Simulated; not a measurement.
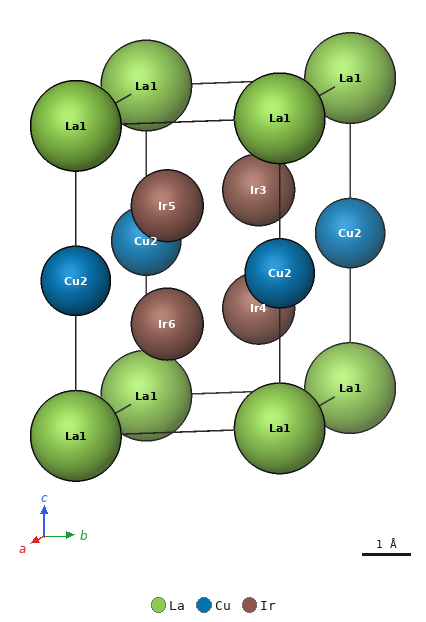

Figure 1. The structure as given in the input (spheres-only view of the cell of the calculation, seen slightly off an axis; atoms are numbered from 1 in the order of the input). An atom can appear more than once, as a periodic image.

# LaCuIr₄: single-point calculation

LaCuIr₄ (P6/mmm, 6 atoms in the cell), computed with DFT, PBE, plane waves, PAW, no spin polarisation.

The structure was made by a generator, so it may or may not be a known phase. Figures and captions count atoms from 1; the log counts them from 0 in places.

Input file
```yaml
crystal:
  lattice:
    - [4.3677503383, 0.0, 0.0]
    - [-2.1838751691, 3.7825827503, 0.0]
    - [0.0, 0.0, 6.6847421867]
  atoms:
    - { symbol: La, position: [0.0, 0.0, 0.0] }
    - { symbol: Cu, position: [0.0, 0.0, 0.5] }
    - { symbol: Ir, position: [0.3333333333, 0.6666666667, 0.6908847928] }
    - { symbol: Ir, position: [0.3333333333, 0.6666666667, 0.3091152072] }
    - { symbol: Ir, position: [0.6666666667, 0.3333333333, 0.6908847928] }
    - { symbol: Ir, position: [0.6666666667, 0.3333333333, 0.3091152072] }
basis:
  ecutrho_ratio: 6
kpoints:
  mp_grid: { grid: [12, 12, 6] }
hamiltonian:
  xc: pbe
scf:
  occupations: { method: gaussian, width: 0.1 }
output:
  forces: true
  eigenvalues: true
  stress: true
accuracy: low
```

Run on 1 thread of Intel Xeon (Granite Rapids), 12 GiB of memory available, shared host.

Command:
```bash
dft run input.yaml --threads 1 --pin off --max-ram 2560MiB --backend cpu --events-out ev --progress --plain --runs-dir out
```

The program's output
```
Engine: dft, x86_64-unknown-linux-gnu
Pseudopotentials: kind: paw
Pseudopotential: La, paw, valence charge 11, recommended cutoff 420 eV (normal), La.paw
Pseudopotential: Cu, paw, valence charge 19, recommended cutoff 420 eV (normal), Cu.paw
Pseudopotential: Ir, paw, valence charge 17, recommended cutoff 420 eV (normal), Ir.paw
Functional definition: PBE
  parameter kappa = 0.804
  parameter beta = 0.06672455060314922
  exchange = pbe_x(kappa = kappa, mu = beta*pi^2/3)
  correlation = pbe_c(beta = beta)
Crystal: 6 atoms, lattice volume = 110.441 Å³
Basis set: ecut = 420 eV, 2213 PW (Γ), exchange–correlation on 72×72×120 points (8 copies of the dense FFT grid, shifted against one another)
Bands: 59, of which v1, the nominal top of the filled ones, is band 49 counted from 1 (48 counted from 0)
Symmetry: 24 space group operations
Space group: P6/mmm (ITA 191), of the structure as read, at distance tolerance 4.8e-5 Å
k-points: 76 of 864
Non-local potential: La, projectors of the file, l = 0: 3, l = 1: 2, l = 2: 2, l = 3: 3
Non-local potential: Cu, projectors of the file, l = 0: 3, l = 1: 2, l = 2: 3, l = 3: 1
Non-local potential: Ir, projectors of the file, l = 0: 3, l = 1: 2, l = 2: 2, l = 3: 1
PAW form: soft (Blöchl's): semilocal exchange-correlation on the pseudo side does not see the compensation charge
PAW one-centre angular grid: La, 590 points (default); XC on 64 Gauss nodes
PAW one-centre angular grid: Cu, 590 points (default); XC on 64 Gauss nodes
PAW one-centre angular grid: Ir, 590 points (default); XC on 64 Gauss nodes
Initial density: superposition of atomic densities (neutral atoms: chi_scale 0, normalization atom), corrected by the library's trained network
Initial wavefunctions: pseudopotential atomic-orbital guess
Functional: x = pbe(κ = 0.804, μ = 0.2195149727645171), c = pbe(β = 0.06672455060314922)
SCF iter   1: F=—  HF=-60617.275206 eV  |F-HF|=—  |Δ(HF+E_count)|=         —  Δρ=1.31e-2  dr2=1.61e-1  ethr=1.77e-3  ⟨swp⟩=4.6  Hψ=14713  notcnv=0
preconditioner: auto → Kerker (q_TF=auto, 2.674 Å⁻¹)  [metal: Δε(μ)=0.005 eV  Ē_g=6.445 eV  σ=0.100 eV  W_gap=0.03  n_scr=34 (ndim 8)  ℏωp=26.4 eV  f_vac=0.000  D(μ)=6.14/eV (n_scr^D=54)]
SCF iter   2: F=—  HF=-60617.249341 eV  |F-HF|=—  |Δ(HF+E_count)|=   2.59e-2  Δρ=6.84e-3  dr2=5.56e-2  ethr=1.64e-4  ⟨swp⟩=1.9  Hψ=6429  notcnv=0  defer=210
SCF iter   3: F=—  HF=-60617.237312 eV  |F-HF|=—  |Δ(HF+E_count)|=   1.20e-2  Δρ=2.11e-3  dr2=6.64e-3  ethr=5.68e-5  ⟨swp⟩=2.1  Hψ=6956  notcnv=0  defer=210
SCF iter   4: F=—  HF=-60617.236303 eV  |F-HF|=—  |Δ(HF+E_count)|=   1.01e-3  Δρ=1.01e-3  dr2=1.17e-3  ethr=6.77e-6  ⟨swp⟩=2.0  Hψ=7469  notcnv=0  defer=210
SCF iter   5: F=—  HF=-60617.236023 eV  |F-HF|=—  |Δ(HF+E_count)|=   2.80e-4  Δρ=1.94e-4  dr2=1.30e-4  ethr=1.20e-6  ⟨swp⟩=2.1  Hψ=6040  notcnv=0  defer=210
SCF iter   6: F=—  HF=-60617.235999 eV  |F-HF|=—  |Δ(HF+E_count)|=   2.38e-5  Δρ=8.44e-5  dr2=1.27e-5  ethr=1.33e-7  ⟨swp⟩=2.0  Hψ=7332  notcnv=0  defer=210
SCF iter   7: F=—  HF=-60617.236017 eV  |F-HF|=—  |Δ(HF+E_count)|=   1.79e-5  Δρ=1.76e-5  dr2=3.40e-7  ethr=1.30e-8  ⟨swp⟩=2.1  Hψ=6194  notcnv=0  defer=243
SCF iter   8: F=—  HF=-60617.236017 eV  |F-HF|=—  |Δ(HF+E_count)|=   8.73e-8  Δρ=1.03e-5  dr2=1.23e-7  ethr=1.02e-10  ⟨swp⟩=10.6  Hψ=19462  notcnv=0
SCF iter   9: F=-60617.236017 eV  HF=-60617.236017 eV  |F-HF|=1.29e-8  |Δ(HF+E_count)|=   3.45e-9  Δρ=2.08e-6  dr2=5.64e-9  ethr=1.02e-10  ⟨swp⟩=4.1  Hψ=15107  notcnv=0
SCF 1 converged in 9 iterations: F = -60617.236017 eV  dr2 = 5.64e-9
  greatest PAW one-centre occupation: 1.000 electrons in one spin orbital (limit 2), on the Cu atom at site 1 (counted from 0), in its partial waves of l = 0
```

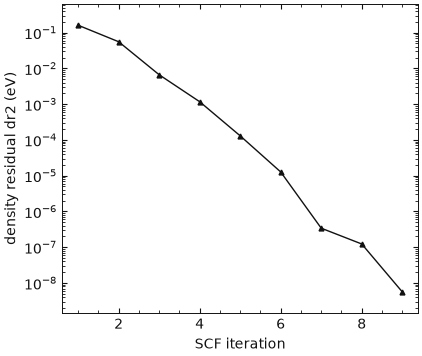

Figure 2. Convergence of the self-consistent field: density residual dr2 against the SCF iteration. The residual falls at every step.

```
SCF converged after 9 iterations
Free energy (F): -60617.236017 eV
Harris-Foulkes:  -60617.236017 eV  (|F-HF|=1.29e-8)
Internal energy: -60617.206013 eV  (E = F + TS)
E sigma→0 (E₀):  -60617.221015 eV
Entropy (-TS):   -0.030004 eV (-5.001 meV/atom)
Fermi energy:    18.123091 eV
--- Per-component energies (eV) ---
  E_band       = -1109.876719
  E_kinetic    = 2977.661806
  E_local      = -13370.191286  (includes V_loc(G=0)·N_el)
  E_nonlocal   = 782.282422
  E_hartree    = 5702.951274
  E_xc         = -1297.181058
  E_vxc        = -1458.533349  (∫ρ·V_xc dr)
  E_paw        = -43975.371179  (= ΣΔE_a)
  E_vpaw       = -1447.000406  (= ΣTr[D̂ρ^β])
  E_aug_tail   = 0.000016  (compensation charges beyond the density's cutoff)
  E_ewald      = -11437.358009
  E_smearing   = -0.030004  (= −TS)
  E_closure    = 0.000000  (closes the sum)
  Σ components = -60617.236017   (vs F -60617.236017, Δ=0.00e0)
--- Forces (eV/Å), atoms counted from 1 ---
  atom   1  La     0.00000000    -0.00000000     0.00000000
  atom   2  Cu     0.00000000     0.00000000     0.00000000
  atom   3  Ir     0.00000000     0.00000000    -0.00093130
  atom   4  Ir     0.00000000     0.00000000     0.00093130
  atom   5  Ir    -0.00000000    -0.00000000    -0.00093130
  atom   6  Ir    -0.00000000    -0.00000000     0.00093130
  max |Σ_I F_I| component: 2.78e-17 eV/Å
--- Stress (GPa, compression-positive) ---
       -0.028571      -0.000000       0.000000
       -0.000000      -0.028571       0.000000
        0.000000       0.000000      -0.018860
  P = ⅓ Tr σ = -0.0253 GPa (-0.253 kbar)
--- Band table (eV; the first three rows and the last of 76) ---
  k-point 0: bands = ["-94.4513", "-74.2304", "-74.2050", "-74.1420", "-74.1174", "-51.8296", "-51.8208", "-51.8208", "-31.4140", "-31.4140", "-31.3703", "-31.3703", "-31.2427", "-31.0971", "-30.8490", "-30.8382", "-30.8382", "-30.8028", "-30.8028", "-30.7247", "-13.7925", "2.2682", "2.5401", "2.5401", "9.3588", "12.2088", "12.7472", "12.7797", "12.7797", "14.0117", "14.0117", "14.2815", "14.2815", "14.5837", "14.8165", "14.8165", "15.0999", "15.0999", "15.1784", "15.8197", "15.8197", "15.8703", "15.8703", "16.2839", "16.2839", "16.3617", "16.3617", "16.4153", "17.9160", "18.0971", "18.0971", "19.1779", "20.3986", "20.3986", "20.6513", "20.9994", "21.0270", "21.0270", "21.0997"]
  k-point 1: bands = ["-94.4513", "-74.2303", "-74.2050", "-74.1420", "-74.1174", "-51.8295", "-51.8208", "-51.8208", "-31.4140", "-31.4140", "-31.3703", "-31.3703", "-31.2424", "-31.0969", "-30.8493", "-30.8382", "-30.8382", "-30.8028", "-30.8028", "-30.7248", "-13.7924", "2.2619", "2.5402", "2.5402", "9.4664", "12.0475", "12.8067", "12.8067", "12.8248", "14.0267", "14.0267", "14.2726", "14.2726", "14.6510", "14.8074", "14.8074", "15.0563", "15.0563", "15.1405", "15.7681", "15.7681", "15.8984", "15.8984", "16.0393", "16.1114", "16.1114", "16.5166", "16.5166", "18.1319", "18.1319", "18.3836", "18.8823", "20.5380", "20.5380", "20.7878", "20.9622", "21.0478", "21.0478", "21.0997"]
  k-point 2: bands = ["-94.4513", "-74.2303", "-74.2050", "-74.1420", "-74.1174", "-51.8295", "-51.8208", "-51.8208", "-31.4139", "-31.4139", "-31.3703", "-31.3703", "-31.2417", "-31.0965", "-30.8501", "-30.8382", "-30.8382", "-30.8029", "-30.8029", "-30.7252", "-13.7922", "2.2495", "2.5403", "2.5403", "9.7271", "11.6847", "12.8646", "12.8646", "13.0090", "14.0623", "14.0623", "14.2493", "14.2493", "14.7731", "14.7731", "14.8011", "14.9152", "14.9763", "14.9763", "15.6949", "15.7124", "15.7124", "15.9178", "15.9178", "15.9537", "15.9537", "16.6374", "16.6374", "18.2042", "18.2042", "18.3835", "19.0267", "20.7763", "20.7763", "20.8553", "20.9621", "21.0997", "21.1291", "21.1291"]
  k-point 75: bands = ["-94.4513", "-74.1863", "-74.1863", "-74.1613", "-74.1613", "-51.8296", "-51.8208", "-51.8208", "-31.4803", "-31.4350", "-31.1696", "-31.1696", "-31.1283", "-31.1283", "-31.0895", "-31.0895", "-30.7880", "-30.7880", "-30.7685", "-30.7349", "-13.7678", "2.3104", "2.3104", "2.3410", "11.6115", "12.3012", "12.3012", "12.7547", "12.8015", "13.7547", "13.7547", "13.7624", "13.7624", "14.3920", "14.3920", "14.7908", "15.0348", "15.0348", "15.5570", "15.6072", "15.6072", "16.1906", "16.1906", "16.6562", "16.6562", "17.1051", "17.1051", "17.1495", "17.2773", "18.4923", "18.5616", "19.0559", "19.0559", "19.4818", "19.6627", "20.8495", "20.8630", "20.8630", "21.0034"]
```

Summary

- outcome: converged
- space group (tolerance 0.01 Å): P6/mmm (191)
- electrons treated: 98
- free energy: −60617.2360 eV
- Fermi energy: 18.123 eV
- gap on the k-point mesh: none (metallic)
- pressure: −0.03 GPa
- largest force (length of the vector): 0.001 eV/Å
- wall time: 15 s
- peak memory: 0.73 GiB

Settings chosen away from the usual ones: basis.ecutrho_ratio set to 6; accuracy set to low; basis.ecutwfc removed. These settings are looser than, or depart from, a standard set-up, so the numbers are not reference values for this system. The input asks for low accuracy. Spin–orbit coupling is left out, which matters for Ir.
